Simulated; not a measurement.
# Mode Grüneisen parameters of HfN

HfN (space group Fm3̄m, No. 225), with a = 4.468 Å. Phonons computed with LDA by linear response on a 4 × 4 × 4 mesh of wavevectors (a plane-wave cutoff of 420 eV and 16 × 16 × 16 k-points).

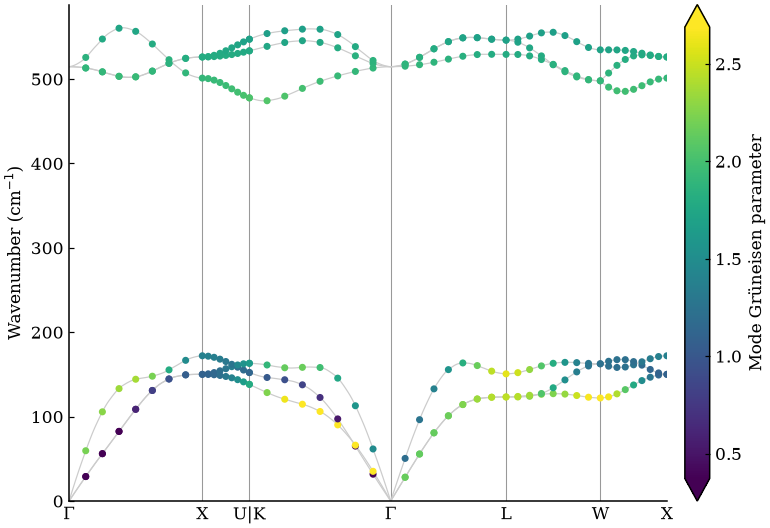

The Grüneisen parameter of a mode, −d ln ω / d ln V, tells how its frequency responds to a change of volume; here it comes from phonons at 98.5 and 101.5 % of the volume. Apart from Γ itself it runs on this path from 0.16 (between Γ and X, about 13 % of the way from Γ, 29.0 cm⁻¹) to 2.95 (between Γ and K, about 25 % of the way from Γ, 66.2 cm⁻¹). All the modes shown soften when the crystal expands.

Measured cost: 3.7 min on 8 threads of Arm Neoverse V2, shared host (DFPT phonons, LDA, HfN, 2 atoms, k-mesh 16×16×16, cutoff 420 eV, q-mesh 4×4×4).
